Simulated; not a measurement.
Run report: ThRu₃B₂, geometry relaxation

- system: ThRu₃B₂ (P6/mmm, 6 atoms in the cell)
- method: DFT PBEsol, scalar-relativistic, plane waves, PAW, no spin polarisation

The structure derives from an entry of the Crystallography Open Database. It belongs to a series of runs on one base structure; here: volume 14.137 Å³/atom.

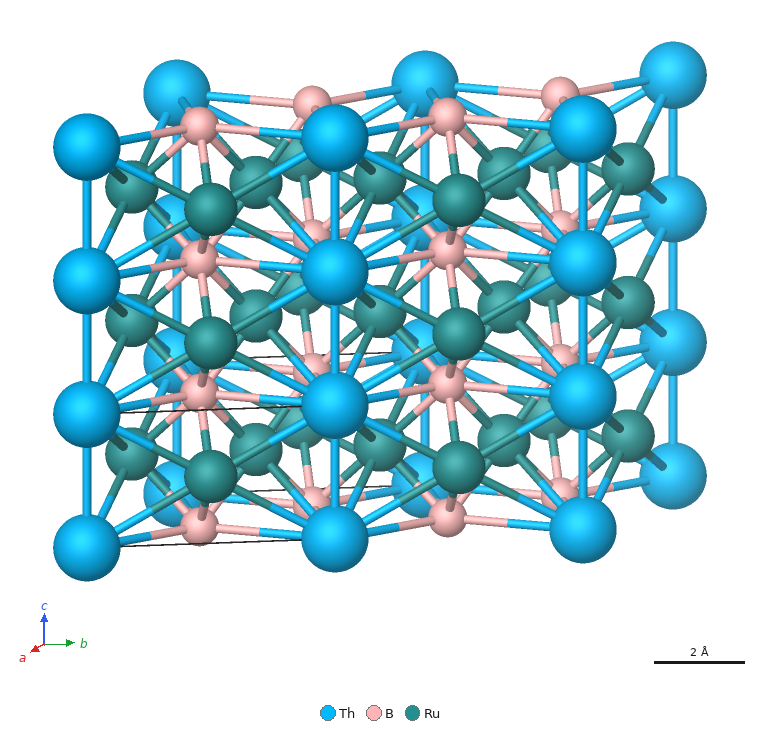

*The structure as given in the input (ball-and-stick view of the cell of the calculation, repeated 1 × 2 × 3, seen slightly off an axis).*

Input file
```yaml
crystal:
  lattice:
    - [5.63854148, 0.0, 0.0]
    - [-2.81927074, 4.883120162, 0.0]
    - [0.0, 0.0, 3.080574109]
  atoms:
    - { symbol: Th, position: [0.0, 0.0, 0.0] }
    - { symbol: B, position: [0.3333333333, 0.6666666667, 0.0] }
    - { symbol: B, position: [0.6666666667, 0.3333333333, 0.0] }
    - { symbol: Ru, position: [0.5, 0.0, 0.5] }
    - { symbol: Ru, position: [0.5, 0.5, 0.5] }
    - { symbol: Ru, position: [0.0, 0.5, 0.5] }
basis:
  ecutwfc: 420
  ecutrho_ratio: 4
kpoints:
  mp_grid: { grid: [4, 4, 6] }
hamiltonian:
  xc: pbesol
scf:
  occupations: { method: gaussian, width: 0.05 }
output:
  forces: true
  stress: true
  eigenvalues: true
relax:
  f_tol: 0.04
  max_steps: 40
  cell: { stress_tol: 0.4, fix: [volume] }
```

Run on 4 threads of Arm Neoverse V2, 24 GiB of memory available, shared host.

Launch command:
```bash
dft run input.yaml --threads 4 --pin off --max-ram 8192MiB --backend cpu --events-out ev --progress --plain --runs-dir out
```

The program's output
```
Engine: dft, aarch64-unknown-linux-gnu
Pseudopotentials: kind: paw
Pseudopotential: Th, paw, valence charge 12, recommended cutoff 420 eV (normal), Th.paw
Pseudopotential: B, paw, valence charge 3, recommended cutoff 420 eV (normal), B.paw
Pseudopotential: Ru, paw, valence charge 16, recommended cutoff 420 eV (normal), Ru.paw
Functional definition: PBEsol
  exchange = pbesol_x
  correlation = pbesol_c
Crystal: 6 atoms, lattice volume = 84.820 Å³
Basis set: ecut = 420 eV, 1655 PW (Γ), exchange–correlation on 80×80×48 points (8 copies of the dense FFT grid, shifted against one another)
Bands: 40, of which v1, the nominal top of the filled ones, is band 33 counted from 1 (32 counted from 0)
Symmetry: 24 space group operations
Space group: P6/mmm (ITA 191), of the structure as read, at distance tolerance 4.4e-5 Å
k-points: 16 of 96
Non-local potential: Th, projectors of the file, l = 0: 3, l = 1: 2, l = 2: 2, l = 3: 3
Non-local potential: B, projectors of the file, l = 0: 2, l = 1: 2, l = 2: 1
Non-local potential: Ru, projectors of the file, l = 0: 3, l = 1: 2, l = 2: 2, l = 3: 1
PAW form: soft (Blöchl's): semilocal exchange-correlation on the pseudo side does not see the compensation charge
PAW frozen core: Th, regenerated for the run's functional, and the local potential with it (the file was generated under x = pbe(κ = 0.804, μ = 0.2195149727645171), c = pbe(β = 0.06672455060314922))
PAW frozen core: B, regenerated for the run's functional, and the local potential with it (the file was generated under x = pbe(κ = 0.804, μ = 0.2195149727645171), c = pbe(β = 0.06672455060314922))
PAW frozen core: Ru, regenerated for the run's functional, and the local potential with it (the file was generated under x = pbe(κ = 0.804, μ = 0.2195149727645171), c = pbe(β = 0.06672455060314922))
PAW one-centre angular grid: Th, 590 points (default); XC on 64 Gauss nodes
PAW one-centre angular grid: B, 110 points (default); XC on 64 Gauss nodes
PAW one-centre angular grid: Ru, 590 points (default); XC on 64 Gauss nodes
Initial density: superposition of atomic densities (neutral atoms: chi_scale 0, normalization atom), corrected by the library's trained network
Initial wavefunctions: pseudopotential atomic-orbital guess
Functional: x = pbesol(κ = 0.804, μ = 0.12345679012345678), c = pbesol(β = 0.046)
SCF iter   1: F=—  HF=-30813.847020 eV  |F-HF|=—  |Δ(HF+E_count)|=         —  Δρ=7.32e-3  dr2=7.78e-2  ethr=1.77e-3  ⟨swp⟩=5.1  Hψ=2129  notcnv=0
preconditioner: auto → Resta (q_TF=auto, 2.617 Å⁻¹)  ε∞=14.0  [insulator: Δε(μ)=0.054 eV  Ē_g=7.067 eV  σ=0.050 eV  W_gap=0.55  n_scr=32 (ndim 8)  ℏωp=25.5 eV  f_vac=0.000  D(μ)=4.88/eV (n_scr^D=44)  ε∞_Penn≈14.0]
SCF iter   2: F=—  HF=-30813.840296 eV  |F-HF|=—  |Δ(HF+E_count)|=   6.72e-3  Δρ=2.86e-3  dr2=6.42e-3  ethr=1.18e-4  ⟨swp⟩=1.4  Hψ=785  notcnv=0  defer=7
preconditioner: auto → Kerker (q_TF=auto, 2.617 Å⁻¹)  [metal: Δε(μ)=0.027 eV  Ē_g=7.079 eV  σ=0.050 eV  W_gap=0.29  n_scr=32 (ndim 8)  ℏωp=25.5 eV  f_vac=0.000  D(μ)=4.31/eV (n_scr^D=44)]
SCF iter   3: F=—  HF=-30813.839108 eV  |F-HF|=—  |Δ(HF+E_count)|=   1.19e-3  Δρ=9.09e-4  dr2=6.88e-4  ethr=9.73e-6  ⟨swp⟩=2.1  Hψ=852  notcnv=0  defer=7
SCF iter   4: F=—  HF=-30813.838929 eV  |F-HF|=—  |Δ(HF+E_count)|=   1.80e-4  Δρ=1.30e-4  dr2=1.34e-5  ethr=1.04e-6  ⟨swp⟩=2.1  Hψ=1018  notcnv=0  defer=7
SCF iter   5: F=—  HF=-30813.838928 eV  |F-HF|=—  |Δ(HF+E_count)|=   1.22e-6  Δρ=3.48e-5  dr2=1.73e-6  ethr=2.03e-8  ⟨swp⟩=2.0  Hψ=1080  notcnv=0  defer=7
SCF iter   6: F=-30813.838927 eV  HF=-30813.838927 eV  |F-HF|=5.83e-8  |Δ(HF+E_count)|=   4.22e-7  Δρ=9.69e-6  dr2=9.25e-8  ethr=1.52e-10  ⟨swp⟩=8.8  Hψ=3011  notcnv=0
SCF 1 converged in 6 iterations: F = -30813.838927 eV  dr2 = 9.25e-8
  greatest PAW one-centre occupation: 0.999 electrons in one spin orbital (limit 2), on the Ru atom at site 4 (counted from 0), in its partial waves of l = 0
relax step   1: F+E_penalty+E_count = -30813.83892704 eV  Δ(F+E_penalty+E_count) = +0.000e0 eV  max|allowed force component| = 3.701e-17 eV/Å  Δτ_max = 0.0000 Å  P = -14.298 GPa  Ω = 84.820 Å³  fix = [volume]  reactions: volume -14.298 GPa  (6 SCF iters, dr2 threshold 1.00e-7 eV, accepted)
Initial density: handed on by an earlier stage of this run
Initial wavefunctions: pseudopotential atomic-orbital guess (no wavefunctions were taken with the density)
iter 1 solved again at ethr=2.10e-7 eV; its pass at ethr=3.10e-3 eV (dr2=1.39e-4 eV) is discarded
SCF iter   1: F=—  HF=-30813.838929 eV  |F-HF|=—  |Δ(HF+E_count)|=         —  Δρ=9.42e-6  dr2=9.05e-8  ethr=2.10e-7  ⟨swp⟩=3.6  Hψ=3959  notcnv=0
eigensolver tolerance schedule: the retry pair's looser diagonalisation over-reported the residual by 1533.56 of it (diagonalisation noise at 0.12 of the residual, at the tolerance the schedule requests for it); recorded, not acted on — ethr = c·dr2/N_el stays at c = 1.0e-1
preconditioner: auto → Kerker (q_TF=auto, 2.617 Å⁻¹)  [metal: Δε(μ)=0.022 eV  Ē_g=7.081 eV  σ=0.050 eV  W_gap=0.24  n_scr=32 (ndim 8)  ℏωp=25.5 eV  f_vac=0.000  D(μ)=4.27/eV (n_scr^D=32)]
SCF iter   2: F=—  HF=-30813.838927 eV  |F-HF|=—  |Δ(HF+E_count)|=   2.35e-6  Δρ=5.22e-6  dr2=2.47e-8  ethr=1.37e-10  ⟨swp⟩=2.9  Hψ=1209  notcnv=0
iter 3 did not close the SCF: its close was put off for the readings that it lacked (scf_convergence_deferred on its scf_iter line)
SCF iter   3: F=-30813.838927 eV  HF=-30813.838927 eV  |F-HF|=1.67e-9  |Δ(HF+E_count)|=   5.05e-9  Δρ=1.70e-6  dr2=3.12e-9  ethr=3.74e-11  ⟨swp⟩=2.0  Hψ=886  notcnv=0
iter 4 did not close the SCF: its close was put off for the readings that it lacked (scf_convergence_deferred on its scf_iter line)
SCF iter   4: F=-30813.838927 eV  HF=-30813.838927 eV  |F-HF|=1.20e-10  |Δ(HF+E_count)|=  9.90e-10  Δρ=3.88e-7  dr2=1.99e-10  ethr=4.73e-12  ⟨swp⟩=2.1  Hψ=973  notcnv=0
iter 5 did not close the SCF: its close was put off for the readings that it lacked (scf_convergence_deferred on its scf_iter line)
SCF iter   5: F=-30813.838927 eV  HF=-30813.838927 eV  |F-HF|=0.00e0  |Δ(HF+E_count)|=  5.82e-11  Δρ=7.00e-8  dr2=2.83e-12  ethr=1.00e-12  ⟨swp⟩=1.2  Hψ=674  notcnv=0
SCF iter   6: F=-30813.838927 eV  HF=-30813.838927 eV  |F-HF|=3.64e-12  |Δ(HF+E_count)|=  3.64e-12  Δρ=1.69e-8  dr2=1.76e-13  ethr=1.00e-12  ⟨swp⟩=1.9  Hψ=1535  notcnv=0
SCF 2 converged in 6 iterations: F = -30813.838927 eV  dr2 = 1.76e-13
relax step   2: F+E_penalty+E_count = -30813.83892709 eV  Δ(F+E_penalty+E_count) = -4.316e-8 eV  max|allowed force component| = 7.247e-17 eV/Å  Δτ_max = 0.0000 Å  P = -14.298 GPa  Ω = 84.820 Å³  fix = [volume]  reactions: volume -14.298 GPa  stress off target by 1.91e-2 GPa on what of the cell is left free  SCF on the basis re-selected at this cell (its energy is not comparable with the rows above)  (6 SCF iters)
```

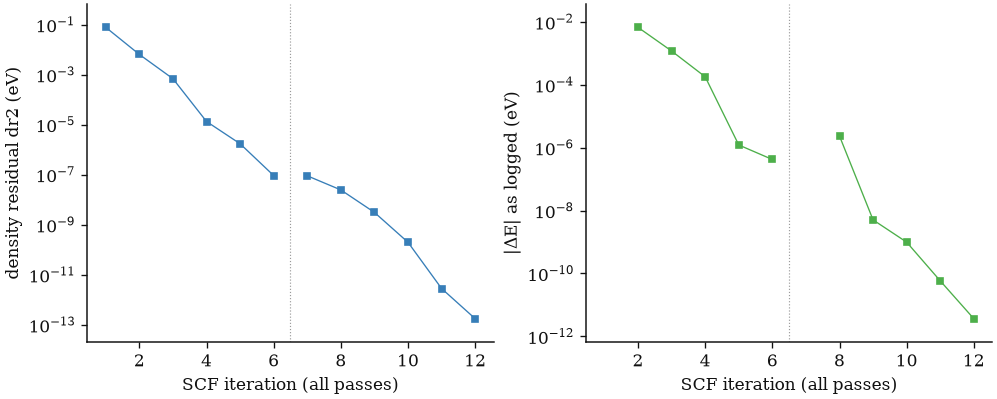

*Convergence of the self-consistent field: density residual dr2 and size of the energy change against the SCF iteration. The dotted lines part the SCF passes of the relaxation: geometry steps, rejected trials and re-solves on a re-selected basis.*

The passes take 6 and 6 iterations.

```
basis re-selected at this cell: Δ(F+E_penalty+E_count) = -4.316e-8 eV, ΔP = +0.000 GPa vs the last step (what re-selecting the basis moved, of the pressure what is left beyond the Pulay correction that the steps carried, after the strain that the cell walked since its last selection, with what the two solves' SCF thresholds leave and, on support functions, any second-order correction that the steps lacked; it is no measure of the basis error at this ecutwfc). This SCF's stress stands 1.91e-2 GPa from its target on what of the cell is left free (relax.cell.stress_tol is 4.00e-1 GPa) and its largest allowed force component is 7.25e-17 eV/Å (relax.f_tol is 4.00e-2 eV/Å): within both
SCF converged after 6 iterations
Free energy (F): -30813.838927 eV
Harris-Foulkes:  -30813.838927 eV  (|F-HF|=3.64e-12)
Internal energy: -30813.833589 eV  (E = F + TS)
E sigma→0 (E₀):  -30813.836258 eV
Entropy (-TS):   -0.005338 eV (-0.890 meV/atom)
Fermi energy:    18.323141 eV
--- Per-component energies (eV) ---
  E_band       = -265.870078
  E_kinetic    = 1860.641854
  E_local      = -5341.463662  (includes V_loc(G=0)·N_el)
  E_nonlocal   = 1219.561658
  E_hartree    = 1843.112647
  E_xc         = -1017.759030
  E_vxc        = -969.364726  (∫ρ·V_xc dr)
  E_paw        = -22224.087075  (= ΣΔE_a)
  E_vpaw       = -721.469893  (= ΣTr[D̂ρ^β])
  E_aug_tail   = -0.000593  (compensation charges beyond the density's cutoff)
  E_ewald      = -7154.766026
  E_core_change = 0.926638  (= ΣΔE_core)
  E_smearing   = -0.005338  (= −TS)
  E_closure    = 0.000000  (closes the sum)
  Σ components = -30813.838927   (vs F -30813.838927, Δ=0.00e0)
--- Forces (eV/Å), atoms counted from 1 ---
  atom   1  Th     0.00000000     0.00000000     0.00000000
  atom   2  B      0.00000000     0.00000000     0.00000000
  atom   3  B     -0.00000000    -0.00000000    -0.00000000
  atom   4  Ru     0.00000000     0.00000000     0.00000000
  atom   5  Ru    -0.00000000    -0.00000000     0.00000000
  atom   6  Ru    -0.00000000     0.00000000     0.00000000
  max |Σ_I F_I| component: 9.25e-18 eV/Å
--- Stress (GPa, compression-positive) ---
      -14.307200      -0.000000       0.000000
       -0.000000     -14.307200      -0.000000
        0.000000      -0.000000     -14.278606
  P = ⅓ Tr σ = -14.2977 GPa (-142.977 kbar)
--- Band table (eV; the first three rows and the last of 16) ---
  k-point 0: bands = ["-53.8519", "-53.8016", "-53.8016", "-24.3144", "-23.9418", "-23.9418", "-23.8984", "-23.8400", "-23.8400", "-23.6356", "-23.6356", "-23.5189", "-20.6241", "1.3416", "1.3416", "3.1742", "8.4806", "12.5937", "12.5965", "12.5965", "13.8602", "13.8682", "14.2436", "15.1680", "15.1680", "16.8168", "16.8168", "17.4088", "17.4088", "18.3960", "18.3960", "18.5135", "18.5135", "18.6431", "18.6464", "20.0783", "20.0787", "20.0787", "20.3068", "21.2492"]
  k-point 1: bands = ["-53.8492", "-53.7989", "-53.7989", "-24.3094", "-23.9393", "-23.9372", "-23.9372", "-23.8774", "-23.8774", "-23.6320", "-23.6320", "-23.5159", "-20.5278", "1.4614", "1.4614", "1.9830", "8.9477", "11.5663", "13.1210", "13.1210", "13.8299", "15.0227", "15.0414", "15.4233", "15.4233", "15.6841", "15.6841", "17.5037", "17.5037", "17.7543", "17.7543", "18.1807", "19.2902", "19.2902", "19.4757", "19.9300", "20.0932", "20.5769", "20.5769", "21.1008"]
  k-point 2: bands = ["-53.8438", "-53.7937", "-53.7937", "-24.2993", "-24.0203", "-23.9517", "-23.9517", "-23.9281", "-23.9281", "-23.6249", "-23.6249", "-23.5100", "-20.3271", "0.1410", "1.7122", "1.7122", "10.1745", "10.5481", "13.2116", "14.3388", "14.3388", "14.5553", "14.5553", "15.8999", "16.0989", "16.0989", "16.3206", "17.1487", "17.1487", "17.4822", "17.7016", "17.7016", "18.1002", "18.1002", "19.2922", "20.1231", "20.2758", "20.2758", "20.9105", "21.6569"]
  k-point 15: bands = ["-53.8245", "-53.8078", "-53.7911", "-24.1581", "-24.0353", "-24.0230", "-24.0117", "-23.9891", "-23.8756", "-23.6742", "-23.6090", "-23.5594", "-20.2259", "-0.5848", "1.8689", "1.8794", "10.6778", "11.4363", "12.6565", "13.8261", "14.0700", "14.6038", "14.6290", "15.1017", "15.3597", "15.7717", "16.0116", "16.6863", "17.3740", "17.7294", "17.7620", "18.0553", "18.8009", "19.0736", "19.3501", "19.4315", "20.0395", "20.4013", "21.0414", "21.5298"]
--- Relaxed structure (1 steps of the walk, 1 accepted, 1 SCFs on fresh bases) ---
  F+E_penalty+E_count = -30813.83892709 eV   max|allowed force component| = 7.247e-17 eV/Å   (the final SCF, on the basis selected at the relaxed cell)
  cell:  # Å, volume = 84.8195 Å³
    - [5.638541480015989, 0.0, 0.0]
    - [-2.8192707400079944, 4.883120161986153, 0.0]
    - [0.0, 0.0, 3.080574109]
  atoms:
    - { symbol: Th, position: [0.0, 0.0, 0.0] }
    - { symbol: B, position: [0.33333333333333326, 0.6666666666666666, 0.0] }
    - { symbol: B, position: [0.6666666666666667, 0.33333333333333326, 0.0] }
    - { symbol: Ru, position: [0.5, 0.0, 0.5] }
    - { symbol: Ru, position: [0.5, 0.49999999999999994, 0.5] }
    - { symbol: Ru, position: [-2.7755575615628914e-17, 0.49999999999999994, 0.5] }
```

Trajectory as extended XYZ (Å, eV, eV/Å), 2 frames, from step=1 to step=2
```
6
Lattice="5.6385 0.0000 0.0000 -2.8193 4.8831 0.0000 0.0000 0.0000 3.0806" Properties=species:S:1:pos:R:3:forces:R:3 step=1 energy=-30813.83893 pressure_GPa=-14.30
Th    0.0000    0.0000    0.0000    0.0000   0.0000   0.0000
B     0.0000    3.2554    0.0000    0.0000   0.0000   0.0000
B     2.8193    1.6277    0.0000    0.0000   0.0000   0.0000
Ru    2.8193    0.0000    1.5403    0.0000   0.0000   0.0000
Ru    1.4096    2.4416    1.5403    0.0000   0.0000   0.0000
Ru   -1.4096    2.4416    1.5403    0.0000   0.0000   0.0000
6
Lattice="5.6385 0.0000 0.0000 -2.8193 4.8831 0.0000 0.0000 0.0000 3.0806" Properties=species:S:1:pos:R:3:forces:R:3 step=2 energy=-30813.83893 pressure_GPa=-14.30
Th    0.0000    0.0000    0.0000    0.0000   0.0000   0.0000
B     0.0000    3.2554    0.0000    0.0000   0.0000   0.0000
B     2.8193    1.6277    0.0000    0.0000   0.0000   0.0000
Ru    2.8193    0.0000    1.5403    0.0000   0.0000   0.0000
Ru    1.4096    2.4416    1.5403    0.0000   0.0000   0.0000
Ru   -1.4096    2.4416    1.5403    0.0000   0.0000   0.0000
```

Results in brief

| quantity | value |
| --- | --- |
| outcome | converged |
| space group (tolerance 0.01 Å) | P6/mmm (191) |
| electrons treated | 66 |
| free energy | −30813.8389 eV |
| Fermi energy | 18.323 eV |
| gap on the k-point mesh | none (metallic) |
| pressure | −14.30 GPa |
| final volume | 84.82 Å³ |
| largest force (length of the vector) at the end | under 0.001 eV/Å |
| final cell | a = 5.639 Å, b = 5.639 Å, c = 3.081 Å, α = 90.00°, β = 90.00°, γ = 120.00° |
| wall time | 2.1 s (CPU time 7.4 s) |
| peak memory | 0.46 GiB |

Remarks

Spin–orbit coupling is left out, which matters for Th. The cell is under a tension of 14.3 GPa at this level, so it is not at its equilibrium volume.
